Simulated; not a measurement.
## Geometry relaxation, with input and output: AlNi (part 1 of 2)

AlNi (2 atoms in the cell), computed with DFT LDA, scalar-relativistic, plane waves, PAW, no spin polarisation.

The structure derives from a Materials Project entry. It belongs to a series of runs on one base structure; here: relaxed at 3 GPa. Figures and captions count atoms from 1; the log counts them from 0 in places.

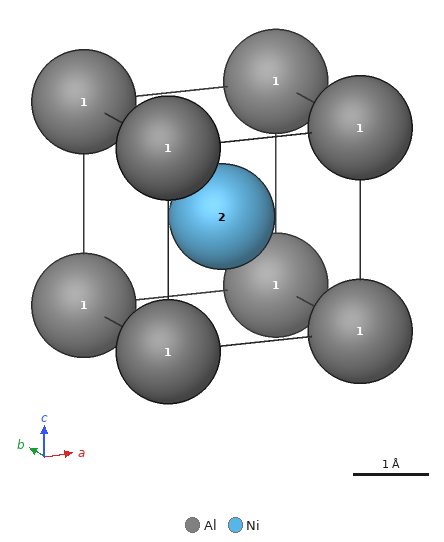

Fig. 1: The input geometry (spheres-only view of the cell of the calculation, seen slightly off an axis; atoms are numbered from 1 in the order of the input).

### Results in brief

| quantity | value |
| --- | --- |
| outcome | converged |
| space group (tolerance 0.01 Å) | Pm-3m (221) |
| electrons treated | 21 |
| free energy | −6287.6899 eV |
| Fermi energy | 14.821 eV |
| gap on the k-point mesh | none (metallic) |
| pressure | 2.99 GPa |
| final volume | 22.39 Å³ |
| largest force (length of the vector) at the end | under 0.001 eV/Å |
| final cell | a = 2.818 Å, b = 2.818 Å, c = 2.820 Å, α = 90.00°, β = 90.00°, γ = 90.00° |
| hardware | 1 thread of Intel Xeon @ 2.50GHz (Skylake/Cascade Lake), 189 GiB of memory available, shared host |
| wall time | 79 s |
| peak memory | 0.44 GiB |

### Notes

Results for this metal are sensitive to the k-point mesh. The program warns: the structure was made exactly symmetric. The run has no spin polarisation, so a magnetic state may lie lower.

### Input file
```yaml
crystal:
  lattice:
    - [2.0028655967, -2.0028644305, 0.0]
    - [2.0028655967, 2.0028644305, 0.0]
    - [0.0, 0.0, 2.8351334336]
  atoms:
    - { symbol: Al, position: [0.0, 0.0, 0.0] }
    - { symbol: Ni, position: [0.5, 0.5, 0.5] }
basis:
  ecutwfc: 420
kpoints:
  mp_grid: { grid: [16, 16, 14] }
hamiltonian:
  xc: lda
scf:
  occupations: { method: fermi_dirac, width: 0.15 }
output:
  forces: true
  stress: true
  eigenvalues: true
relax:
  adjacent_minimum: "off"
  f_tol: 0.001
  max_steps: 60
  cell: { stress_tol: 0.02, p_target: 3.0 }
```

Command:
```bash
dft run input.yaml --threads 1 --pin off --max-ram 3072MiB --backend cpu --events-out ev --progress --plain --runs-dir out
```

### The program's output
```
Warning: crystal.lattice, of which some number shows no typed digit to judge by, misses the space group found at crystal.symmetry.tolerance 1.0e-5 by more than rounding, which is why this is a warning: the operation that it misses by the most changes a squared length by the fraction 1.16e-6, and from 1e-6 on that is taken for a strain and not for rounding. The run uses the lattice that is a stretch of the typed one, with no rotation, onto the one that keeps every operation to a double's rounding (on a very oblique basis the stretch itself rounds by more); the deck's lattice vector that moved farthest moved by 8.25e-7 Å. To run the lattice as typed, set crystal.symmetry.tolerance under 1.16e-6, the least fraction by which an operation that the lattice misses changes a squared length (the same key also sets how far an atom may lie from its image, so lowering it can lose operations that the atoms keep only within it), or set crystal.symmetry.detect: false (a key that needs symmetry detection or time reversal refuses this as the deck is read). crystal.lattice made exact, in Å and degrees: [[2.002865013600085, -2.002865013600085, 0.0], [2.002865013600085, 2.002865013600085, 0.0], [0.0, 0.0, 2.8351334336]]. Pasted over the deck's crystal.lattice, beside positions in fractional coordinates, it runs the same cell (given as lengths and angles, that cell in the form's own orientation, a rigid turn of the misfit's size from the one run here, for which a checkpoint.post_process_only pass over this run's state can be refused: where this run relaxes nothing, give such a pass this deck's own crystal.lattice, as typed; behind a relaxation, as crystal.lattice, the state's own cell, identity.cell in its checkpoint.json), and a matrix so pasted ends this notice, except on a very skew basis of the lattice, where the rounding of the pasted numbers themselves can read as a misfit: the cell is then moved again, and that move is told again. The lattice as run is in this notice's lattice.as_run_ang field (Run.prep()["deck_notices"] in Python, the deck_notice line of an events file, deck_notices of dft run --dry-run=json, or deck_notices in record.json in the deck's checkpoint.write directory).
Engine: dft, x86_64-unknown-linux-gnu
Pseudopotentials: kind: paw
Pseudopotential: Al, paw, valence charge 3, recommended cutoff 420 eV (normal), Al.paw
Pseudopotential: Ni, paw, valence charge 18, recommended cutoff 420 eV (normal), Ni.paw
Functional definition: SPW92
  exchange = slater_x
  correlation = pw_c
Crystal: 2 atoms, lattice volume = 22.746 Å³
Basis set: ecut = 420 eV, 461 PW (Γ)
Bands: 15, of which v1, the nominal top of the filled ones, is band 11 counted from 1 (10 counted from 0)
Symmetry: 16 space group operations
Space group: P4/mmm (ITA 123), of the structure as read, at distance tolerance 2.8e-5 Å
k-points: 360 of 3584
Non-local potential: Al, projectors of the file, l = 0: 2, l = 1: 2, l = 2: 1
Non-local potential: Ni, projectors of the file, l = 0: 3, l = 1: 2, l = 2: 3, l = 3: 1
PAW form: soft (Blöchl's): semilocal exchange-correlation on the pseudo side does not see the compensation charge
PAW frozen core: Al, regenerated for the run's functional, and the local potential with it (the file was generated under x = pbe(κ = 0.804, μ = 0.2195149727645171), c = pbe(β = 0.06672455060314922))
PAW frozen core: Ni, regenerated for the run's functional, and the local potential with it (the file was generated under x = pbe(κ = 0.804, μ = 0.2195149727645171), c = pbe(β = 0.06672455060314922))
PAW one-centre angular grid: Al, 110 points (default); XC on 64 Gauss nodes
PAW one-centre angular grid: Ni, 590 points (default); XC on 64 Gauss nodes
Initial density: superposition of atomic densities (neutral atoms: chi_scale 0, normalization atom), corrected by the library's trained network
Initial wavefunctions: pseudopotential atomic-orbital guess
Functional: x = slater, c = lda
SCF iter   1: F=—  HF=-6287.698144 eV  |F-HF|=—  |Δ(HF+E_count)|=         —  Δρ=1.71e-2  dr2=3.00e-2  ethr=1.77e-3  ⟨swp⟩=4.4  Hψ=24364  notcnv=0
preconditioner: auto → none  [metal: Δε(μ)=0.016 eV  Ē_g=10.027 eV  σ=0.150 eV  W_gap=0.03  n_scr=6 (ndim 8)  ℏωp=28.1 eV  f_vac=0.000  D(μ)=0.81/eV (n_scr^D=6)  sad-step TF]
SCF iter   2: F=—  HF=-6287.693395 eV  |F-HF|=—  |Δ(HF+E_count)|=   4.75e-3  Δρ=4.64e-3  dr2=1.97e-3  ethr=1.43e-4  ⟨swp⟩=2.1  Hψ=9377  notcnv=0  defer=1
SCF iter   3: F=—  HF=-6287.693143 eV  |F-HF|=—  |Δ(HF+E_count)|=   2.53e-4  Δρ=9.89e-4  dr2=8.77e-5  ethr=9.38e-6  ⟨swp⟩=1.0  Hψ=5453  notcnv=0  defer=1
SCF iter   4: F=—  HF=-6287.693132 eV  |F-HF|=—  |Δ(HF+E_count)|=   1.06e-5  Δρ=1.11e-4  dr2=2.21e-6  ethr=4.18e-7  ⟨swp⟩=1.2  Hψ=5457  notcnv=0  defer=1
iter 5 did not close the SCF: its close was put off for the readings that it lacked (scf_convergence_deferred on its scf_iter line)
SCF iter   5: F=-6287.693132 eV  HF=-6287.693132 eV  |F-HF|=7.78e-9  |Δ(HF+E_count)|=   3.49e-7  Δρ=8.02e-6  dr2=9.09e-9  ethr=1.05e-8  ⟨swp⟩=2.3  Hψ=7546  notcnv=0  defer=1
SCF iter   6: F=-6287.693132 eV  HF=-6287.693132 eV  |F-HF|=7.64e-11  |Δ(HF+E_count)|=  9.32e-10  Δρ=8.78e-7  dr2=9.33e-11  ethr=4.33e-11  ⟨swp⟩=2.1  Hψ=16863  notcnv=0
SCF 1 converged in 6 iterations: F = -6287.693132 eV  dr2 = 9.33e-11
  greatest PAW one-centre occupation: 1.002 electrons in one spin orbital (limit 2), on the Ni atom at site 1 (counted from 0), in its partial waves of l = 1
relax step   1: F+E_penalty+E_count = -6287.69313167 eV  Δ(F+E_penalty+E_count) = +0.000e0 eV  max|allowed force component| = 3.708e-29 eV/Å  Δτ_max = 0.0000 Å  P = +0.000 GPa  Ω = 22.746 Å³  (6 SCF iters, dr2 threshold 1.00e-7 eV, accepted)
Crystal: 2 atoms, lattice volume = 22.541 Å³
Initial density: handed on by an earlier stage of this run
Initial wavefunctions: those handed on with the density
iter 1 solved again at ethr=1.17e-6 eV; its pass at ethr=3.10e-3 eV (dr2=2.46e-4 eV) is discarded
SCF iter   1: F=—  HF=-6287.692229 eV  |F-HF|=—  |Δ(HF+E_count)|=         —  Δρ=1.38e-3  dr2=2.70e-4  ethr=1.17e-6  ⟨swp⟩=2.0  Hψ=31168  notcnv=0
preconditioner: auto → none  [metal: Δε(μ)=0.012 eV  Ē_g=10.132 eV  σ=0.150 eV  W_gap=0.02  n_scr=6 (ndim 8)  ℏωp=28.2 eV  f_vac=0.000  D(μ)=0.78/eV (n_scr^D=6)]
SCF iter   2: F=—  HF=-6287.692174 eV  |F-HF|=—  |Δ(HF+E_count)|=   5.54e-5  Δρ=2.17e-4  dr2=8.17e-6  ethr=1.17e-6  ⟨swp⟩=1.4  Hψ=5910  notcnv=0
SCF iter   3: F=—  HF=-6287.692166 eV  |F-HF|=—  |Δ(HF+E_count)|=   8.25e-6  Δρ=4.50e-5  dr2=3.24e-7  ethr=3.89e-8  ⟨swp⟩=2.2  Hψ=7529  notcnv=0
iter 4 did not close the SCF: its close was put off for the readings that it lacked (scf_convergence_deferred on its scf_iter line)
SCF iter   4: F=-6287.692165 eV  HF=-6287.692165 eV  |F-HF|=1.09e-8  |Δ(HF+E_count)|=   5.01e-7  Δρ=1.27e-5  dr2=2.09e-8  ethr=1.54e-9  ⟨swp⟩=2.3  Hψ=7778  notcnv=0
iter 5 did not close the SCF: its close was put off for the readings that it lacked (scf_convergence_deferred on its scf_iter line)
SCF iter   5: F=-6287.692165 eV  HF=-6287.692165 eV  |F-HF|=5.82e-11  |Δ(HF+E_count)|=   3.50e-9  Δρ=1.10e-6  dr2=1.28e-10  ethr=9.93e-11  ⟨swp⟩=1.0  Hψ=5403  notcnv=0
SCF iter   6: F=-6287.692165 eV  HF=-6287.692165 eV  |F-HF|=3.64e-12  |Δ(HF+E_count)|=  9.09e-12  Δρ=1.15e-7  dr2=1.48e-12  ethr=1.00e-12  ⟨swp⟩=1.3  Hψ=15324  notcnv=0
SCF 2 converged in 6 iterations: F = -6287.692165 eV  dr2 = 1.48e-12
relax step   2: F+E_penalty+E_count = -6287.69216503 eV  Δ(F+E_penalty+E_count) = +9.666e-4 eV  max|allowed force component| = 1.479e-30 eV/Å  Δτ_max = 0.0000 Å  P = +1.718 GPa  Ω = 22.541 Å³  energy of the carried Pulay correction = +1.243e-4 eV  (6 SCF iters, dr2 threshold 2.00e-7 eV, accepted)
Crystal: 2 atoms, lattice volume = 22.391 Å³
iter 1 solved again at ethr=6.43e-7 eV; its pass at ethr=3.10e-3 eV (dr2=1.35e-4 eV) is discarded
SCF iter   1: F=—  HF=-6287.690065 eV  |F-HF|=—  |Δ(HF+E_count)|=         —  Δρ=1.03e-3  dr2=1.51e-4  ethr=6.43e-7  ⟨swp⟩=2.0  Hψ=30761  notcnv=0
preconditioner: auto → none  [metal: Δε(μ)=0.010 eV  Ē_g=10.194 eV  σ=0.150 eV  W_gap=0.02  n_scr=6 (ndim 8)  ℏωp=28.3 eV  f_vac=0.000  D(μ)=0.78/eV (n_scr^D=6)]
SCF iter   2: F=—  HF=-6287.690033 eV  |F-HF|=—  |Δ(HF+E_count)|=   3.24e-5  Δρ=1.63e-4  dr2=4.59e-6  ethr=6.43e-7  ⟨swp⟩=1.4  Hψ=5955  notcnv=0
SCF iter   3: F=—  HF=-6287.690029 eV  |F-HF|=—  |Δ(HF+E_count)|=   3.98e-6  Δρ=3.34e-5  dr2=1.72e-7  ethr=2.18e-8  ⟨swp⟩=2.2  Hψ=7550  notcnv=0
iter 4 did not close the SCF: its close was put off for the readings that it lacked (scf_convergence_deferred on its scf_iter line)
SCF iter   4: F=-6287.690029 eV  HF=-6287.690029 eV  |F-HF|=5.13e-9  |Δ(HF+E_count)|=   2.74e-7  Δρ=9.19e-6  dr2=1.07e-8  ethr=8.20e-10  ⟨swp⟩=2.2  Hψ=7607  notcnv=0
iter 5 did not close the SCF: its close was put off for the readings that it lacked (scf_convergence_deferred on its scf_iter line)
SCF iter   5: F=-6287.690029 eV  HF=-6287.690029 eV  |F-HF|=5.55e-11  |Δ(HF+E_count)|=   1.69e-9  Δρ=9.61e-7  dr2=9.57e-11  ethr=5.10e-11  ⟨swp⟩=1.0  Hψ=5408  notcnv=0
SCF iter   6: F=-6287.690029 eV  HF=-6287.690029 eV  |F-HF|=0.00e0  |Δ(HF+E_count)|=    0.00e0  Δρ=1.05e-7  dr2=1.18e-12  ethr=1.00e-12  ⟨swp⟩=1.5  Hψ=14259  notcnv=0
SCF 3 converged in 6 iterations: F = -6287.690029 eV  dr2 = 1.18e-12
relax step   3: F+E_penalty+E_count = -6287.69002858 eV  Δ(F+E_penalty+E_count) = +2.136e-3 eV  max|allowed force component| = 1.676e-30 eV/Å  Δτ_max = 0.0000 Å  P = +3.033 GPa  Ω = 22.391 Å³  energy of the carried Pulay correction = +2.162e-4 eV  (6 SCF iters, dr2 threshold 2.00e-7 eV, accepted)
Crystal: 2 atoms, lattice volume = 22.394 Å³
iter 1 solved again at ethr=3.95e-10 eV; its pass at ethr=3.10e-3 eV (dr2=8.30e-8 eV) is discarded
```
